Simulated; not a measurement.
# Charge state +3 of V_O-Pb_Li in Li2O (Fm-3m), part 2 of 2

How does the lattice of Li2O (Fm-3m) respond to V_O-Pb_Li at charge +3, and which states lie at the filling edge? The model is a cell of 81 host atoms with 1 site emptied and Pb put on another atom's site.

Plane-wave PAW DFT, PBEsol; relaxation and single points of a defect supercell at fixed charge in a uniform background.

So far: The starting structure; Relaxation, PBEsol.

## Step 2: Relaxation, PBEsol (continued)

Level of this step: plane-wave PAW DFT, PBEsol; relaxation of all atoms of a defect supercell at fixed charge in a uniform background; PAW set soft_1.

The steps of the relaxation:

```
step  energy less that of the first step (eV)  largest force component (eV/Å)
   1                                   0.0000                          4.2905
   2                                  -3.4454                          1.4790
   3                                  -4.5123                          0.4005
   4                                  -4.5158                          0.7768
   5                                  -4.5934                          0.1489
   6                                  -4.6225                          0.0341
   7                                  -4.6227                          0.0267
   8                                  -4.6229                          0.0121
   9                                  -4.6232                          0.0029
  10                                  -4.6232                          0.0018
```

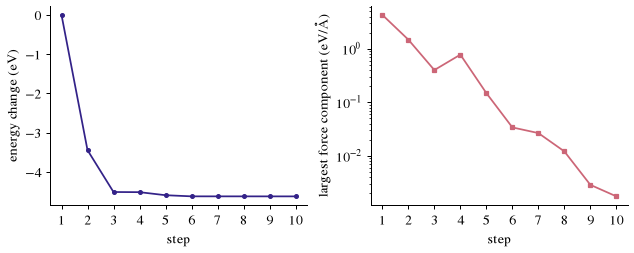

Energy and largest force along the relaxation.

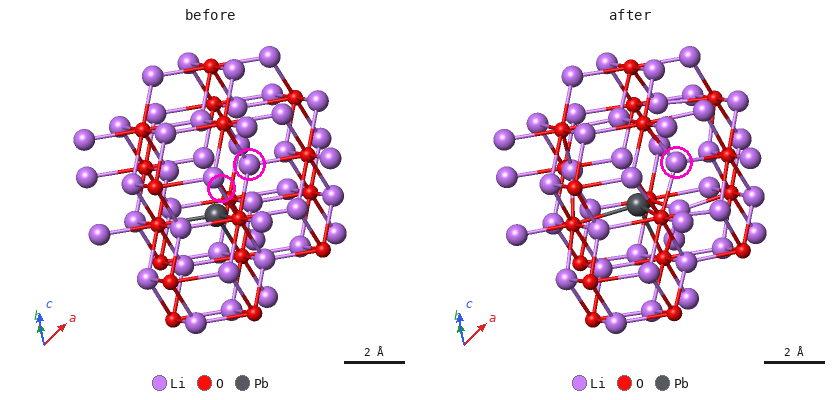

Before and after: the atoms that start within 5 Å of the centre. Li62, which moves most, is ringed if it is among them. A ring with no atom in it marks the empty centre.

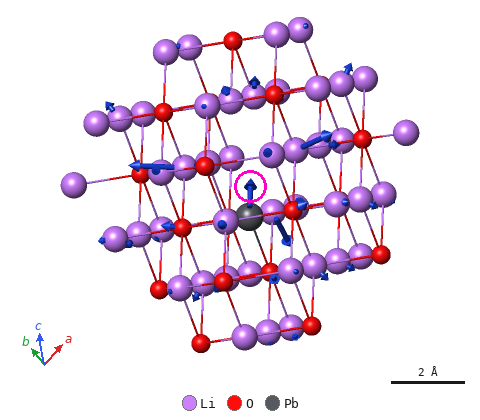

Displacements in the relaxation from the typed sites near the centre, exaggerated, the mean shift taken out; the longest in the cell stands for 0.53 Å. A ring marks the centre wherever it is empty.

The atoms that moved most (Å, from the sites as typed, ahead of the random displacement, the mean shift of all atoms taken out):

```
atom      dx      dy      dz  length
Li62  -0.246   0.396  -0.249   0.529
Li44   0.397  -0.246  -0.249   0.529
Li68  -0.245  -0.245   0.400   0.529
Pb31   0.224   0.225   0.224   0.389
 O63  -0.067   0.131  -0.067   0.162
 O45   0.131  -0.067  -0.067   0.162
 O69  -0.065  -0.065   0.131   0.160
Li71   0.091   0.091   0.094   0.160
```

The largest force component ends at 0.0018 eV/Å, within the tolerance of 0.02 eV/Å. The energy fell by 4.62 eV, counted from the randomly displaced start.

The atoms nearest to the centre after the run:

```
atom  distance (Å)
Pb31         0.600
Li62         2.408
Li44         2.411
Li68         2.414
Li34         2.613
Li58         2.615
 O63         2.615
 O69         2.617
 O45         2.617
Li40         2.618
```

## Step 3: Single point

Defect states can disperse in a cell of this size, so the energy is taken again at a 2×2×2 shifted mesh, on the relaxed structure. This run also reports how far each state near the gap is spread, and the spin density at the nuclei.

The sampling is now a 2×2×2 shifted mesh.

Contents of qp3_M2.point/input.yaml:

```yaml
crystal:
  checkpoint: "../qp3_M2.relax.run"
  host: checkpoint
total_charge: 3
basis:
  ecutwfc: 420
  xc_grid: 2
hamiltonian:
  xc: pbesol
  pseudopotentials: { kind: paw, paw: { folder: soft_1 }, xc_functional: pbe }
kpoints:
  mp_grid: { grid: [2, 2, 2], shift: [0.5, 0.5, 0.5] }
magnetization:
  spin_polarized: true
  initial_magnetization: 2
  spin_locking: { lock_magnetization: hard }
scf:
  occupations: { method: fermi_dirac, width: 0.01 }
  max_iter: 60
output:
  forces: true
  eigenvalues: true
  charged_corrections:
    epsilon: 2.94
    static_epsilon: 7.44
    defect_position: [0.625, 0.291667, 0.625]
  eigenstates: { localisation: true }
  populations: true
  efg: {}
checkpoint:
  read: "../qp3_M2.relax.run"
  write: "../qp3_M2.point.run"
  compress: false
  write_wavefunctions: false
  write_every: 100000
```

Command:

```
$ dft run input.yaml --threads 4 --pin off --max-ram 7536MiB --backend cpu --events-out ev --progress --plain --runs-dir out
```

Numbers of over 12 decimals in the logs are rounded to 6 here.

What it wrote:

```text
[...]
Warning: at least one further symmetry operation maps every atom of the structure, as the run holds it, onto an atom to within 4.44e-5 (fractional), and is not used: no operation is sought that the atoms, as the run holds them, miss by more than 2.00e-5, [...]
crystal.checkpoint: the structure is that of <dir>, a `relax` run, at its step 10: its result, under pbesol at a charge of 3 e; 80 atoms read, 0 with a starting moment; crystal.structure_sha256 for this input is
Pb: output.efg is read without spin–orbit coupling, which moves field gradients at and beside such atoms by some per cent and up to a factor of two; PAW files take it under magnetization.noncollinear and magnetization.spin_orbit
[...]
Crystal: 80 atoms, lattice volume = 647.690 Å³
Basis set: ecut = 420 eV, 12627 PW (Γ), exchange–correlation on 144×144×144 points (8 copies of the dense FFT grid, shifted against one another)
Bands: 244, of which v1, the nominal top of the filled ones, is band 163 counted from 1 (162 counted from 0)
Symmetry: 1 space group operations
[...]
k-points: 4 of 8 (time reversal used)
[...]
Stability of the state it starts from, as read at its close in the collinear treatment: not read negative (Ritz values of 1 − χ₀K, real part plus size of imaginary part, from 1.1 to 1.7, by its mixing steps under no symmetry); [...]
Starting moments: Σ|m| = 2 μB on 80 of 80 sites; this step starts from the density that it was given
[...]
iter 1 solved again at ethr=4.46e-5 eV; its pass at ethr=3.10e-3 eV (dr2=1.45e-1 eV) is discarded
[...]
SCF iter  15: F=-37187.451829 eV  HF=-37187.451829 eV  |F-HF|=5.09e-10  |Δ(HF+E_count)|=  4.07e-10  Δρ=1.99e-7 (↑1.36e-7 ↓1.99e-7)  dr2=8.07e-10  dr2_m=2.38e-11  M=2.000 μB ∫|m|=2.101 μB  ethr=1.66e-12  ⟨swp⟩=2.0  Hψ=3242  notcnv=0
SCF 1 converged in 15 iterations: F = -37187.451829 eV  dr2 = 8.07e-10
[...]
SCF converged after 15 iterations
[...]
Magnetization: 2.0000 μB (164.0000 up, 162.0000 down)
Absolute magnetization: 2.0833 μB (∫|ρ↑−ρ↓|, with the PAW one-centre terms)
[...]
Per-site moments (μB) at R_I (Å): [(-3.568703757118418e-5, 0.812045), (-0.000145208, 0.797710), (0.046060, 0.778412), [... 77 left out ...]
Free energy (F): -37187.451829 eV
[...]
Internal energy: -37187.443225 eV  (E = F + TS)
E sigma→0 (E₀):  -37187.447527 eV
Entropy (-TS):   -0.008604 eV (-0.108 meV/atom)
Fermi energy:    4.728289 (↑ 6.603726, ↓ 3.260159) eV
[...]
--- Forces (eV/Å), atoms counted from 1 ---
  atom   1  Li     0.00805604     0.00228394     0.01848698
  atom   2  Li     0.00373151     0.01710162    -0.03935023
  [... 28 atoms left out ...]
  atom  31  Pb    -0.13089407    -0.13064970    -0.14597328
  [... 2 atoms left out ...]
  atom  34  Li     0.02658924     0.02660898     0.01751919
  [... 5 atoms left out ...]
  atom  40  Li     0.03315173     0.00516946     0.02619506
  [... 3 atoms left out ...]
  atom  44  Li     0.03989447    -0.01910531    -0.00223989
  atom  45  O      0.02685914     0.07801905     0.05735245
  [... 12 atoms left out ...]
  atom  58  Li     0.00523579     0.03316364     0.02619792
  [... 3 atoms left out ...]
  atom  62  Li    -0.01909395     0.04007479    -0.00236850
  atom  63  O      0.07836528     0.02662559     0.05771718
  [... 4 atoms left out ...]
  atom  68  Li    -0.01221064    -0.01235387     0.02004115
  atom  69  O      0.05883788     0.05889343     0.03177268
  [... 11 atoms left out ...]
  max |Σ_I F_I| component: 1.64e-5 eV/Å
--- PAW observables at the nuclei: V_zz in 10²¹ V/m², potentials from the cell's mean, atoms counted from 1 ---
  [... 60 lines on atoms farther from the defect left out ...]
  atom  31  Pb V_zz =   -59.516475   η = 0.0009   by run symmetry: allowed
            electrostatic potential = -17486.116776 V   contact ρ = 20222638.616669 e/Å³   contact ρ_s (e/Å³): all electrons +80.492602, valence +81.187789
  [... 4 lines on atoms farther from the defect left out ...]
  atom  34  Li V_zz =    +0.294065   η = 0.0438   by run symmetry: allowed
[...]
atom  40  Li V_zz =    +0.294645   η = 0.0319   by run symmetry: allowed
[...]
atom  44  Li V_zz =    +0.457452   η = 0.7164   by run symmetry: allowed
[...]
atom  45  O  V_zz =    +3.936809   η = 0.1964   by run symmetry: allowed
[...]
atom  58  Li V_zz =    +0.294686   η = 0.0321   by run symmetry: allowed
[...]
atom  62  Li V_zz =    +0.457540   η = 0.7159   by run symmetry: allowed
[...]
atom  63  O  V_zz =    +3.934098   η = 0.1967   by run symmetry: allowed
[...]
atom  68  Li V_zz =    +0.454649   η = 0.7442   by run symmetry: allowed
[...]
atom  69  O  V_zz =    +3.958594   η = 0.1697   by run symmetry: allowed
[...]
--- Charged-cell corrections in eV (Makov–Payne, q = +3.000 e, ε = 2.940 of the electrons, 7.440 with the ions) ---
[...]
E_corr1          = +7.357567  (monopole, q²α_M/2εL)
  F Makov-Payne    = n/a  (the rows are of the electrons' constant alone; dft place-levels tells what screens the charge)
[...]
--- Band table (eV; the first three rows and the last of 8) ---
[...]
[... further k-points left out ...]
--- Löwdin populations: 80 sites ---
  site symbol       q [e]    m [muB]
     0     Li      2.2738    -0.0011
     1     Li      2.2734    -0.0009
  [... 28 atoms left out ...]
    30     Pb     13.6925     0.4183
  [... 2 atoms left out ...]
    33     Li      2.2941     0.0343
  [... 5 atoms left out ...]
    39     Li      2.2944     0.0345
  [... 3 atoms left out ...]
    43     Li      2.2664     0.0015
    44      O      7.0700     0.1060
  [... 12 atoms left out ...]
    57     Li      2.2944     0.0345
  [... 3 atoms left out ...]
    61     Li      2.2664     0.0015
    62      O      7.0701     0.1062
  [... 4 atoms left out ...]
    67     Li      2.2664     0.0017
    68      O      7.0708     0.1035
  [... 11 atoms left out ...]
  spilling = 0.012313 (of n_electrons = 326.000000)
```

It took 2.5 min on 4 threads of Arm Neoverse V2, shared host; peak memory 3.5 GiB.

Under PBEsol at a 2×2×2 shifted mesh the largest force component on this structure is 0.15 eV/Å, so it isn't at rest in these settings.

From eigenstates.tsv, first k-point; energies on the run's zero. The participation number counts the atoms that a state is spread over, of 80; bands count from 0.

```
spin  band  energy (eV)  occupation  participation  largest share on  share
down   155        3.023        1.00           21.9               O27   0.13
down   156        3.040        1.00           24.0               O80   0.07
down   157        3.046        1.00           23.8               O33   0.12
down   158        3.107        1.00           29.3               O12   0.06
down   159        3.122        1.00           29.1               O27   0.06
down   160        3.149        1.00           32.9               O33   0.07
down   161        3.293        0.04           26.3                O3   0.06
down   162        3.315        0.00           25.2               O36   0.07
down   163        6.769        0.00           12.5              Pb31   0.21
down   164        7.345        0.00           10.0              Pb31   0.26
down   165        7.348        0.00           10.0              Pb31   0.26
  up   158        3.046        1.00           29.3               O80   0.06
  up   159        3.057        1.00           29.3               O66   0.06
  up   160        3.086        1.00           30.6               O33   0.07
  up   161        3.223        1.00           27.2                O3   0.06
  up   162        3.238        1.00           26.4               O36   0.06
  up   163        6.100        1.00           12.3              Pb31   0.20
  up   164        7.158        0.00           10.0              Pb31   0.26
  up   165        7.162        0.00           10.0              Pb31   0.26
  up   166        8.640        0.00           29.0              Li71   0.10
  up   167        9.073        0.00           67.2              Li68   0.04
  up   168        9.075        0.00           67.3              Li62   0.03
```

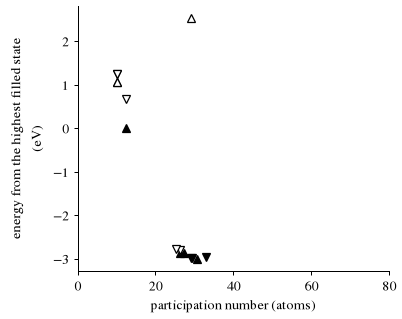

States next to the filling edge at the first k-point: energy against spread. Filled marks are occupied, open marks empty; triangles up and down are the spins.

Valence electrons by atom (Löwdin), nearest atoms first, with the excess over far atoms of the same element, which can also hold differences between inequivalent host sites (the log counts sites from 0):

```
atom  distance from the centre (Å)  electrons  excess
Pb31                          0.60     13.692       -
Li62                          2.41      2.266  -0.007
Li44                          2.41      2.266  -0.007
Li68                          2.41      2.266  -0.007
Li34                          2.61      2.294   0.020
Li58                          2.62      2.294   0.021
 O63                          2.62      7.070  -0.168
 O69                          2.62      7.071  -0.167
```

The largest moments in the atoms' spheres: O63 0.09, O45 0.09, O69 0.09, Pb31 0.08, O24 0.05, O36 0.05 μB.

Isotropic hyperfine couplings from the contact spin densities (Fermi contact term with core polarisation, no dipolar part), the largest:

```
atom  isotope  distance from the centre (Å)  contact spin density (e/Å³)  A (MHz)
Pb31    207Pb                          0.60                         80.5   5656.0
 O63      17O                          2.62                        0.869    -39.0
 O45      17O                          2.62                        0.868    -39.0
 O69      17O                          2.62                        0.863    -38.7
Li71      7Li                          3.14                       0.0849     10.9
Li40      7Li                          2.62                       0.0598      7.7
Li58      7Li                          2.62                       0.0598      7.7
Li34      7Li                          2.61                       0.0597      7.7
 O80      17O                          4.07                       0.0668     -3.0
 O18      17O                          4.07                       0.0668     -3.0
```

## Step 4: Results

- charge: +3
- total moment: 2.00 μB, locked in the input
- energy over the lowest state of this charge, uncorrected: 3.25 eV
- energy gained in the first finished relaxation of this state as set up: 4.62 eV, from the randomly displaced start
- largest displacement from the ideal sites: 0.53 Å
- atoms nearest to the centre: Pb 0.60, Li 2.41, Li 2.41, Li 2.41, Li 2.61, Li 2.62, O 2.62, O 2.62, O 2.62, Li 2.62 Å
- states at the filling edge: filled in part
- largest moment in an atom's sphere: 0.09 μB on O63; 2 others come within a tenth of that

**Reading.** At charge +3 the cell relaxes by 4.62 eV from its start (a figure that depends in part on that start) in its first finished relaxation; after the last one (PBEsol) atoms stand up to 0.53 Å from the ideal sites. Another run of this charge, with another spin or start, lies 3.25 eV lower under PBEsol at a 2×2×2 shifted mesh, so this is not the ground state. The energy fell by 4.623 eV from the randomly displaced start; against the sites as typed, Li62 ends farthest off, by 0.53 Å, once the mean shift is taken out. Under PBEsol at a 2×2×2 shifted mesh, some levels at the filling edge are filled in part, under a smearing of 0.01 eV. Under PBEsol the spin or a carrier reads as spread out; as far as it is, those hyperfine couplings shrink as the cell grows and aren't those of a centre alone. Keep in mind: PBEsol makes the gap too small and tends to spread out bound carriers; spin–orbit coupling, which can matter with heavy atoms, is left out; force components of up to 0.15 eV/Å remain in a run at the final settings.

[Logs are printed without paths, hosts, clocks, repeated set-up lines and the standing remarks that a program may print on its own settings, such as how far it seeks lower states.]

[Hosts, paths, dates, database ids (printed as entryN), source tags and the programs' standing remarks are cut or masked in the printed files.]

[A defect's name tells the site on which it was built; relaxed atoms can leave that site.]

[For some hosts the program warned that the k-mesh of the response run may be too coarse for force constants and the static dielectric constant; such warnings are not shown here.]
